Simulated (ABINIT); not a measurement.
# Which phonons couple to the electrons of Nb

Nb, cubic, space group Im3̄m (No. 229), a = 3.311 Å. Computed with PBE in ABINIT: phonons by linear response on 6 × 6 × 6 wavevectors, at the computed lattice constants.

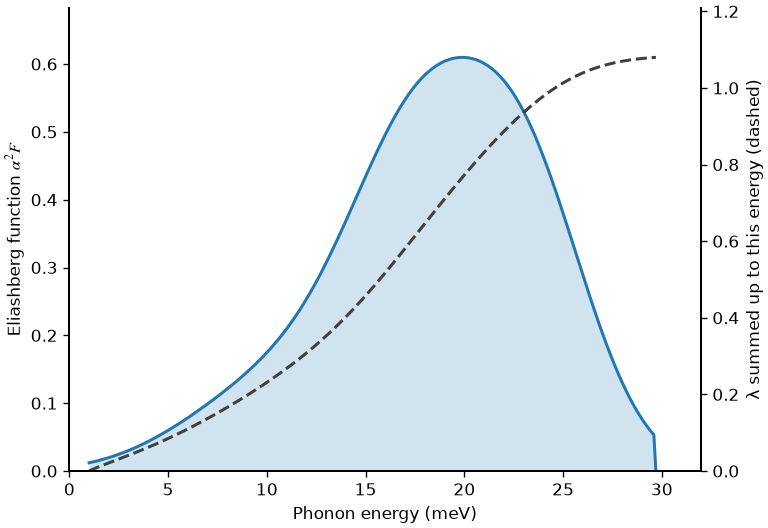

α²F counts the phonons at each energy, weighted by how strongly they scatter electrons at the Fermi level; λ is twice the integral of α²F(ω)/ω. The dashed line ends at λ = 1.03. Phonons under 16.4 meV supply half of it. The logarithmic mean of the phonon energies, weighted by the coupling, is 13.6 meV. With μ* = 0.1 for the Coulomb repulsion the Allen–Dynes formula turns these numbers into a superconducting transition near 12 K, an estimate that depends strongly on λ and μ*. The measured transition lies at 9.25 K.

Measured cost of this study's runs, whether or not they are used above (ABINIT, PBE, Nb, 1 atom, cutoff 37 Ha), all on 16 MPI ranks of Arm Neoverse V2, shared host:

| run | k-mesh | q-mesh | wall time |
| --- | --- | --- | --- |
| single point | 12×12×12 | – | 3.5 s |
| phonons by linear response | 12×12×12 | 6×6×6 | 18 min |
| electron-phonon coupling | 24×24×24 | 6×6×6 | 82 s |

Each time is that of one step. Some steps read the files of earlier runs, which need not all be listed here.
